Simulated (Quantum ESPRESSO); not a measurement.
# LiFeP: which magnetic order is lowest

Wanted: the moments of LiFeP and the energy of each order that was tried.

Main program and level: Quantum ESPRESSO 7.5; PBE; plane waves with GBRV 1.5 PBE potentials, no spin-orbit coupling.

### Step 1. The starting structure

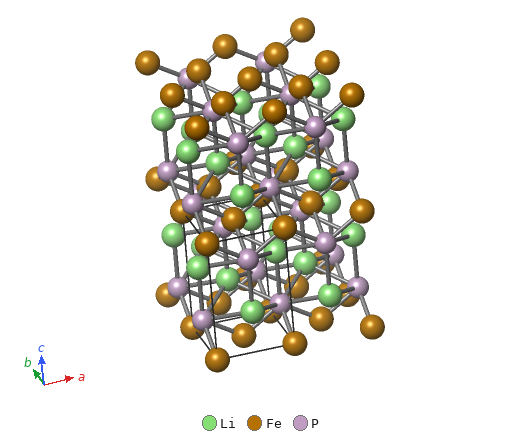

The cell as given, from a free direction (lithium green, iron orange, phosphorus pink). 2×2×2 cells are drawn. Some periodic images of atoms are drawn too.

The cell comes from Materials Project 2023-11-01, a database of computed structures, and need not be the stable phase.

### Step 2. Run 1, typed as ferro ++

The signs are those of the starting moments on the seeded atoms, the atoms that are given a moment.

File pw.in:

```
&CONTROL
  calculation = 'scf'
  prefix = 'pwscf'
  outdir = './tmp'
  pseudo_dir = './pseudo'
  disk_io = 'nowf'
/
&SYSTEM
  ibrav = 0
  celldm(1) = 8
  nat = 6
  ntyp = 3
  ecutwfc = 40
  ecutrho = 280
  nbnd = 37
  occupations = 'smearing'
  smearing = 'fd'
  degauss = 0.00367493
  nspin = 2
  starting_magnetization(1) = 0
  starting_magnetization(2) = 0.175
  starting_magnetization(3) = 0
/
&ELECTRONS
  conv_thr = 1.2d-08
  electron_maxstep = 150
  mixing_beta = 0.3
/
ATOMIC_SPECIES
Li      6.9400 li_pbe_v1.4.uspp.F.UPF
Fe     55.8450 fe_pbe_v1.5.uspp.F.UPF
P      30.9738 p_pbe_v1.5.uspp.F.UPF
CELL_PARAMETERS alat
   0.8661855906792    0.0000000000000    0.0000000000000
   0.0000000000000    0.8661855906792    0.0000000000000
   0.0000000000000    0.0000000000000    1.3769733937646
ATOMIC_POSITIONS crystal
Li      0.0000000000    0.5000000000    0.6545373900
Li      0.5000000000    0.0000000000    0.3454626100
Fe      0.0000000000    0.0000000000    0.0000000000
Fe      0.5000000000    0.5000000000    0.0000000000
P       0.5000000000    0.0000000000    0.7957892200
P       0.0000000000    0.5000000000    0.2042107800
K_POINTS automatic
8 8 8 0 0 0
```

Run with:

```console
OMP_NUM_THREADS=1 mpirun -n 4 pw.x -nk 4 -in pw.in > pw.out
```

Output:

```text
Program PWSCF v.7.5 starts

     Message from routine setup:
     using ibrav=0 with symmetry is DISCOURAGED, use correct ibrav instead

     K-points division:     npool     =       4
     Subspace diagonalization in iterative solution of the eigenvalue problem:

     G-vector sticks info
     --------------------
     sticks:   dense  smooth     PW     G-vecs:    dense   smooth      PW
     Sum        1085     609    185                42007    18085    3129

     Using Slab Decomposition

     bravais-lattice index     =            0
     lattice parameter (alat)  =       8.0000  a.u.
     unit-cell volume          =     528.9534 (a.u.)^3
     number of atoms/cell      =            6
     number of atomic types    =            3
     number of electrons       =        48.00
     number of Kohn-Sham states=           37
     kinetic-energy cutoff     =      40.0000  Ry
     charge density cutoff     =     280.0000  Ry
     scf convergence threshold =      1.2E-08
     mixing beta               =       0.3000
     number of iterations used =            8  plain     mixing
     Exchange-correlation=  SLA  PW   PBX  PBC
                           (   1   4   3   4   0   0   0)

     celldm(1)=   8.000000  celldm(2)=   0.000000  celldm(3)=   0.000000
     celldm(4)=   0.000000  celldm(5)=   0.000000  celldm(6)=   0.000000

     crystal axes: (cart. coord. in units of alat)
               a(1) = (   0.866186   0.000000   0.000000 )
               a(2) = (   0.000000   0.866186   0.000000 )
               a(3) = (   0.000000   0.000000   1.376973 )

     reciprocal axes: (cart. coord. in units 2 pi/alat)
               b(1) = (  1.154487  0.000000  0.000000 )
               b(2) = (  0.000000  1.154487  0.000000 )
               b(3) = (  0.000000  0.000000  0.726230 )

     PseudoPot. # 1 for Li read from file:
     li_pbe_v1.4.uspp.F.UPF
     Pseudo is Ultrasoft, Zval =  3.0
     Generated by new atomic code, or converted to UPF format
     Using radial grid of  751 points,  5 beta functions with:
                l(1) =   0
                l(2) =   0
                l(3) =   0
                l(4) =   1
                l(5) =   1
     Q(r) pseudized with 10 coefficients,  rinner =    1.150   1.150   1.150

     PseudoPot. # 2 for Fe read from file:
     fe_pbe_v1.5.uspp.F.UPF
     Pseudo is Ultrasoft + core correction, Zval = 16.0
     Generated by new atomic code, or converted to UPF format
     Using radial grid of  861 points,  6 beta functions with:
                l(1) =   0
                l(2) =   0
                l(3) =   1
                l(4) =   1
                l(5) =   2
                l(6) =   2
     Q(r) pseudized with  8 coefficients,  rinner =    1.000   1.000   1.000
                                                       1.000   1.000

     PseudoPot. # 3 for P  read from file:
     p_pbe_v1.5.uspp.F.UPF
     Pseudo is Ultrasoft + core correction, Zval =  5.0
     Generated by new atomic code, or converted to UPF format
     Using radial grid of  903 points,  6 beta functions with:
                l(1) =   0
                l(2) =   0
                l(3) =   1
                l(4) =   1
                l(5) =   2
                l(6) =   2
     Q(r) pseudized with  8 coefficients,  rinner =    1.300   1.300   1.300
                                                       1.300   1.300

     atomic species   valence    mass     pseudopotential
     Li                3.00     6.94000     Li( 1.00)
     Fe               16.00    55.84500     Fe( 1.00)
     P                 5.00    30.97380     P ( 1.00)

     Starting magnetic structure
     atomic species   magnetization
     Li              0.000
     Fe              0.175
     P               0.000

     16 Sym. Ops., with inversion, found ( 8 have fractional translation)

   Cartesian axes

     site n.     atom                  positions (alat units)
         1        Li     tau(   1) = (   0.0000000   0.4330928   0.9012806  )
         2        Li     tau(   2) = (   0.4330928   0.0000000   0.4756928  )
         3        Fe     tau(   3) = (   0.0000000   0.0000000   0.0000000  )
         4        Fe     tau(   4) = (   0.4330928   0.4330928   0.0000000  )
         5        P      tau(   5) = (   0.4330928   0.0000000   1.0957806  )
         6        P      tau(   6) = (   0.0000000   0.4330928   0.2811928  )

     number of k points=    75  Fermi-Dirac smearing, width (Ry)=  0.0037
                       cart. coord. in units 2pi/alat
        k(    1) = (   0.0000000   0.0000000   0.0000000), wk =   0.0019531
        k(    2) = (   0.0000000   0.0000000   0.0907788), wk =   0.0039062
        k(    3) = (   0.0000000   0.0000000   0.1815576), wk =   0.0039062
        k(    4) = (   0.0000000   0.0000000   0.2723364), wk =   0.0039062
        k(    5) = (   0.0000000   0.0000000  -0.3631152), wk =   0.0019531
        [... 70 further k-points ...]

     Dense  grid:    42007 G-vectors     FFT dimensions: (  40,  40,  60)

     Smooth grid:    18085 G-vectors     FFT dimensions: (  30,  30,  45)

     Check: negative core charge=   -0.000026
     Generating pointlists ...
     new r_m :   0.2558 (alat units)  2.0463 (a.u.) for type    1
     new r_m :   0.2130 (alat units)  1.7040 (a.u.) for type    2
     new r_m :   0.2130 (alat units)  1.7040 (a.u.) for type    3

     Initial potential from superposition of free atoms

     starting charge      45.0982, renormalised to      48.0000
     Starting wfcs are   44 randomized atomic wfcs

     Self-consistent Calculation

     iteration #  1     ecut=    40.00 Ry     beta= 0.30
     Davidson diagonalization with overlap
     ethr =  1.00E-02,  avg # of iterations =  4.2

     total energy              =    -555.16795680 Ry
     estimated scf accuracy    <      16.09102835 Ry

     total magnetization       =     2.75 Bohr mag/cell
     absolute magnetization    =     3.04 Bohr mag/cell

     iteration #  2     ecut=    40.00 Ry     beta= 0.30
     Davidson diagonalization with overlap
     ethr =  1.00E-02,  avg # of iterations =  3.0

     total energy              =    -558.76182092 Ry
     estimated scf accuracy    <      29.74929085 Ry

     total magnetization       =     0.50 Bohr mag/cell
     absolute magnetization    =     0.54 Bohr mag/cell

     iteration #  3     ecut=    40.00 Ry     beta= 0.30
     Davidson diagonalization with overlap
     ethr =  1.00E-02,  avg # of iterations =  2.0

     total energy              =    -560.85388535 Ry
     estimated scf accuracy    <       0.50781548 Ry

     total magnetization       =     1.50 Bohr mag/cell
     absolute magnetization    =     2.19 Bohr mag/cell

     [... further iterations left out ...]

     iteration # 16     ecut=    40.00 Ry     beta= 0.30
     Davidson diagonalization with overlap
     ethr =  6.19E-10,  avg # of iterations =  3.8

     total energy              =    -560.96272733 Ry
     estimated scf accuracy    <       0.00000010 Ry

     total magnetization       =     0.01 Bohr mag/cell
     absolute magnetization    =     0.01 Bohr mag/cell

     iteration # 17     ecut=    40.00 Ry     beta= 0.30
     Davidson diagonalization with overlap
     ethr =  1.99E-10,  avg # of iterations =  2.4

     total energy              =    -560.96272732 Ry
     estimated scf accuracy    <       0.00000009 Ry

     total magnetization       =     0.00 Bohr mag/cell
     absolute magnetization    =     0.01 Bohr mag/cell

     iteration # 18     ecut=    40.00 Ry     beta= 0.30
     Davidson diagonalization with overlap
     ethr =  1.88E-10,  avg # of iterations =  2.5

     total energy              =    -560.96272763 Ry
     estimated scf accuracy    <       0.00000001 Ry

     total magnetization       =     0.00 Bohr mag/cell
     absolute magnetization    =     0.00 Bohr mag/cell

     iteration # 19     ecut=    40.00 Ry     beta= 0.30
     Davidson diagonalization with overlap
     ethr =  2.53E-11,  avg # of iterations =  3.8

     Magnetic moment per site  (integrated on atomic sphere of radius R)
     atom   1 (R=0.256)  charge=  2.4410  magn= -0.0000
     atom   2 (R=0.256)  charge=  2.4410  magn= -0.0000
     atom   3 (R=0.213)  charge= 13.9287  magn=  0.0003
     atom   4 (R=0.213)  charge= 13.9287  magn=  0.0003
     atom   5 (R=0.213)  charge=  2.4853  magn= -0.0000
     atom   6 (R=0.213)  charge=  2.4853  magn= -0.0000

     End of self-consistent calculation

     Number of k-points >= 100: set verbosity='high' to print the bands.

     the Fermi energy is     9.8628 ev

!    total energy              =    -560.96272767 Ry
     estimated scf accuracy    <          8.0E-10 Ry
     smearing contrib. (-TS)   =      -0.00187742 Ry
     internal energy E=F+TS    =    -560.96085025 Ry

     The total energy is F=E-TS. E is the sum of the following terms:
     one-electron contribution =    -516.90961265 Ry
     hartree contribution      =     273.67880288 Ry
     xc contribution           =     -77.48671344 Ry
     ewald contribution        =    -240.24332704 Ry

     total magnetization       =     0.00 Bohr mag/cell
     absolute magnetization    =     0.00 Bohr mag/cell

     convergence has been achieved in  19 iterations

=------------------------------------------------------------------------------=
   JOB DONE.
=------------------------------------------------------------------------------=
```

Elapsed: 79 s, on 4 MPI ranks of Intel Xeon Platinum 8488C (Sapphire Rapids), shared host; peak memory 0.64 GiB; 5.2 min of CPU time.

Spin moment in the atom's sphere by atom:

| atom | spin moment in the atom's sphere (μB) |
| --- | --- |
| Li1 | 0.0000 |
| Li2 | 0.0000 |
| Fe3 | 0.0003 |
| Fe4 | 0.0003 |
| P5 | 0.0000 |
| P6 | 0.0000 |

Numbers from this step:

```yaml
smearing_term_ts: 0.02554 eV
magnetization: 0 μB
absolute_magnetization: 0 μB
final_state: non-magnetic
```

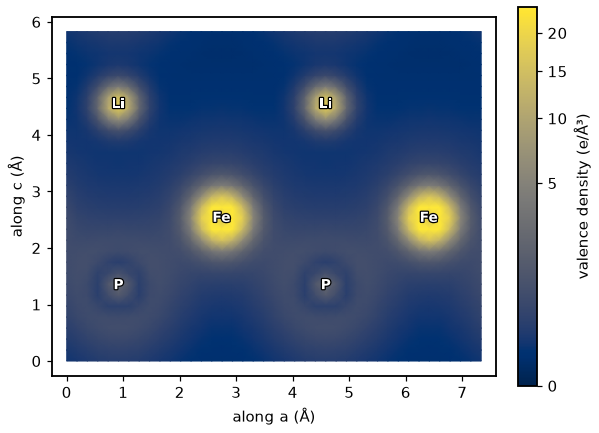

Valence density in the ac plane at fractional y = 0.000, with atoms of Li and Fe and P within 0.2 Å of it. It is the smooth field of the valence electrons, not physical close to the nuclei. The map starts off the cell's origin, so that atoms lie inside it. The colour scale is stretched toward low values.

### Step 3. Start 2: antiferro +−

pw.in: that of step 2 with these lines changed.

```diff
@@ -11,6 +11,6 @@
   nat = 6
-  ntyp = 3
+  ntyp = 4
   ecutwfc = 40
   ecutrho = 280
-  nbnd = 37
+  nbnd = 34
   occupations = 'smearing'
@@ -21,3 +21,4 @@
   starting_magnetization(2) = 0.175
-  starting_magnetization(3) = 0
+  starting_magnetization(3) = -0.175
+  starting_magnetization(4) = 0
 /
@@ -30,3 +31,4 @@
 Li      6.9400 li_pbe_v1.4.uspp.F.UPF
-Fe     55.8450 fe_pbe_v1.5.uspp.F.UPF
+Fe1    55.8450 fe_pbe_v1.5.uspp.F.UPF
+Fe2    55.8450 fe_pbe_v1.5.uspp.F.UPF
 P      30.9738 p_pbe_v1.5.uspp.F.UPF
@@ -39,4 +41,4 @@
 Li      0.5000000000    0.0000000000    0.3454626100
-Fe      0.0000000000    0.0000000000    0.0000000000
-Fe      0.5000000000    0.5000000000    0.0000000000
+Fe1     0.0000000000    0.0000000000    0.0000000000
+Fe2     0.5000000000    0.5000000000    0.0000000000
 P       0.5000000000    0.0000000000    0.7957892200
```

Output:

```text
[banner, memory and clock lines left out]
Program PWSCF v.7.5 starts

     Message from routine setup:
     using ibrav=0 with symmetry is DISCOURAGED, use correct ibrav instead

     bravais-lattice index     =            0
     lattice parameter (alat)  =       8.0000  a.u.
     unit-cell volume          =     528.9534 (a.u.)^3
     number of atoms/cell      =            6
     number of atomic types    =            4
     number of electrons       =        48.00
     number of Kohn-Sham states=           34
     kinetic-energy cutoff     =      40.0000  Ry
     charge density cutoff     =     280.0000  Ry
     scf convergence threshold =      1.2E-08
     mixing beta               =       0.3000
     number of iterations used =            8  plain     mixing
     Exchange-correlation=  SLA  PW   PBX  PBC
                           (   1   4   3   4   0   0   0)

     celldm(1)=   8.000000  celldm(2)=   0.000000  celldm(3)=   0.000000
     celldm(4)=   0.000000  celldm(5)=   0.000000  celldm(6)=   0.000000

     crystal axes: (cart. coord. in units of alat)
               a(1) = (   0.866186   0.000000   0.000000 )
               a(2) = (   0.000000   0.866186   0.000000 )
               a(3) = (   0.000000   0.000000   1.376973 )

     reciprocal axes: (cart. coord. in units 2 pi/alat)
               b(1) = (  1.154487  0.000000  0.000000 )
               b(2) = (  0.000000  1.154487  0.000000 )
               b(3) = (  0.000000  0.000000  0.726230 )

     PseudoPot. # 1 for Li read from file:
     li_pbe_v1.4.uspp.F.UPF
     Pseudo is Ultrasoft, Zval =  3.0

     PseudoPot. # 2 for Fe read from file:
     fe_pbe_v1.5.uspp.F.UPF
     Pseudo is Ultrasoft + core correction, Zval = 16.0

     PseudoPot. # 3 for Fe read from file:
     fe_pbe_v1.5.uspp.F.UPF
     Pseudo is Ultrasoft + core correction, Zval = 16.0

     PseudoPot. # 4 for P  read from file:
     p_pbe_v1.5.uspp.F.UPF
     Pseudo is Ultrasoft + core correction, Zval =  5.0

     atomic species   valence    mass     pseudopotential
     Li                3.00     6.94000     Li( 1.00)
     Fe1              16.00    55.84500     Fe( 1.00)
     Fe2              16.00    55.84500     Fe( 1.00)
     P                 5.00    30.97380     P ( 1.00)

     Starting magnetic structure
     atomic species   magnetization
     Li              0.000
     Fe1             0.175
     Fe2            -0.175
     P               0.000

      8 Sym. Ops. (no inversion) found

   Cartesian axes

     site n.     atom                  positions (alat units)
         1        Li     tau(   1) = (   0.0000000   0.4330928   0.9012806  )
         2        Li     tau(   2) = (   0.4330928   0.0000000   0.4756928  )
         3        Fe1    tau(   3) = (   0.0000000   0.0000000   0.0000000  )
         4        Fe2    tau(   4) = (   0.4330928   0.4330928   0.0000000  )
         5        P      tau(   5) = (   0.4330928   0.0000000   1.0957806  )
         6        P      tau(   6) = (   0.0000000   0.4330928   0.2811928  )

     number of k points=    75  Fermi-Dirac smearing, width (Ry)=  0.0037
                       cart. coord. in units 2pi/alat
        k(    1) = (   0.0000000   0.0000000   0.0000000), wk =   0.0019531
        k(    2) = (   0.0000000   0.0000000   0.0907788), wk =   0.0039062
        k(    3) = (   0.0000000   0.0000000   0.1815576), wk =   0.0039062
        k(    4) = (   0.0000000   0.0000000   0.2723364), wk =   0.0039062
        k(    5) = (   0.0000000   0.0000000  -0.3631152), wk =   0.0019531
        [... 70 further k-points ...]

     Dense  grid:    42007 G-vectors     FFT dimensions: (  40,  40,  60)

     Smooth grid:    18085 G-vectors     FFT dimensions: (  27,  27,  45)

     Check: negative core charge=   -0.000026
     Generating pointlists ...
     new r_m :   0.2558 (alat units)  2.0463 (a.u.) for type    1
     new r_m :   0.2130 (alat units)  1.7040 (a.u.) for type    2
     new r_m :   0.2130 (alat units)  1.7040 (a.u.) for type    3
     new r_m :   0.2130 (alat units)  1.7040 (a.u.) for type    4

     Initial potential from superposition of free atoms

     starting charge      45.0982, renormalised to      48.0000
     Starting wfcs are   44 randomized atomic wfcs

     Self-consistent Calculation

     iteration #  1     ecut=    40.00 Ry     beta= 0.30
     Davidson diagonalization with overlap
     ethr =  1.00E-02,  avg # of iterations =  4.0

     total energy              =    -554.77351789 Ry
     estimated scf accuracy    <      16.89333835 Ry

     total magnetization       =    -0.02 Bohr mag/cell
     absolute magnetization    =     3.02 Bohr mag/cell

     iteration #  2     ecut=    40.00 Ry     beta= 0.30
     Davidson diagonalization with overlap
     ethr =  1.00E-02,  avg # of iterations =  3.4

     total energy              =    -558.77013207 Ry
     estimated scf accuracy    <      31.06265378 Ry

     total magnetization       =    -0.00 Bohr mag/cell
     absolute magnetization    =     0.43 Bohr mag/cell

     [... further iterations left out ...]

     iteration # 18     ecut=    40.00 Ry     beta= 0.30
     Davidson diagonalization with overlap
     ethr =  2.34E-10,  avg # of iterations =  2.0

     total energy              =    -560.96272764 Ry
     estimated scf accuracy    <       0.00000005 Ry

     total magnetization       =     0.00 Bohr mag/cell
     absolute magnetization    =     0.00 Bohr mag/cell

     iteration # 19     ecut=    40.00 Ry     beta= 0.30
     Davidson diagonalization with overlap
     ethr =  9.59E-11,  avg # of iterations =  1.4

     Magnetic moment per site  (integrated on atomic sphere of radius R)
     atom   1 (R=0.256)  charge=  2.4410  magn= -0.0000
     atom   2 (R=0.256)  charge=  2.4410  magn= -0.0000
     atom   3 (R=0.213)  charge= 13.9287  magn=  0.0001
     atom   4 (R=0.213)  charge= 13.9287  magn= -0.0001
     atom   5 (R=0.213)  charge=  2.4853  magn= -0.0000
     atom   6 (R=0.213)  charge=  2.4853  magn= -0.0000

     End of self-consistent calculation

     Number of k-points >= 100: set verbosity='high' to print the bands.

     the Fermi energy is     9.8628 ev

!    total energy              =    -560.96272766 Ry
     estimated scf accuracy    <          2.6E-09 Ry
     smearing contrib. (-TS)   =      -0.00187741 Ry
     internal energy E=F+TS    =    -560.96085026 Ry

     The total energy is F=E-TS. E is the sum of the following terms:
     one-electron contribution =    -516.90990558 Ry
     hartree contribution      =     273.67910080 Ry
     xc contribution           =     -77.48671844 Ry
     ewald contribution        =    -240.24332704 Ry

     total magnetization       =     0.00 Bohr mag/cell
     absolute magnetization    =     0.00 Bohr mag/cell

     convergence has been achieved in  19 iterations
```

It took 83 s on 4 MPI ranks; peak memory 0.64 GiB; 5.5 min of CPU time.

Spin moment in the atom's sphere by atom:

| atom | spin moment in the atom's sphere (μB) |
| --- | --- |
| Li1 | 0.0000 |
| Li2 | 0.0000 |
| Fe3 | 0.0001 |
| Fe4 | -0.0001 |
| P5 | 0.0000 |
| P6 | 0.0000 |

This step gave:

* smearing term TS: 0.02554 eV
* magnetization: 0 μB
* absolute magnetization: 0 μB
* final state: non-magnetic

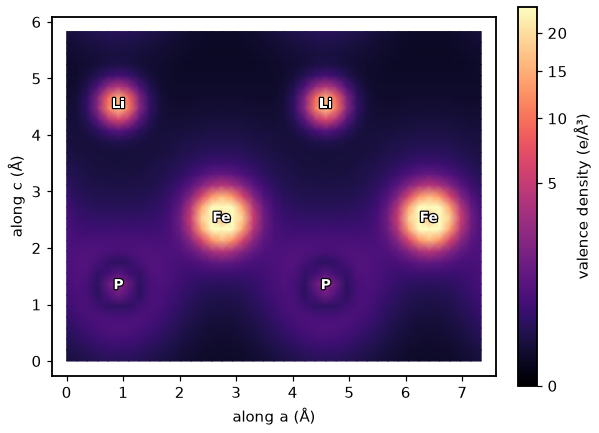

Valence density in the ac plane at fractional y = 0.000, with atoms of Li and Fe and P within 0.2 Å of it. It is the smooth field of the valence electrons, not physical close to the nuclei. The map starts off the cell's origin, so that atoms lie inside it. The colour scale is stretched toward low values.

(Continued in part 2 of 2.)

[Logs and program files are shortened in this print: banners, set-up blocks, solver, clock and traceback lines can be left out without a mark of their own.]

[Logs are printed without paths, hosts, clocks, repeated set-up lines and the standing remarks that a program may print on its own settings, such as how far it seeks lower states.]

[Hosts, paths, dates, database ids (printed as entryN), source tags and the programs' standing remarks are cut or masked in the printed files.]

[Where a cell is said to come from a database of computed structures, the database is the Materials Project.]
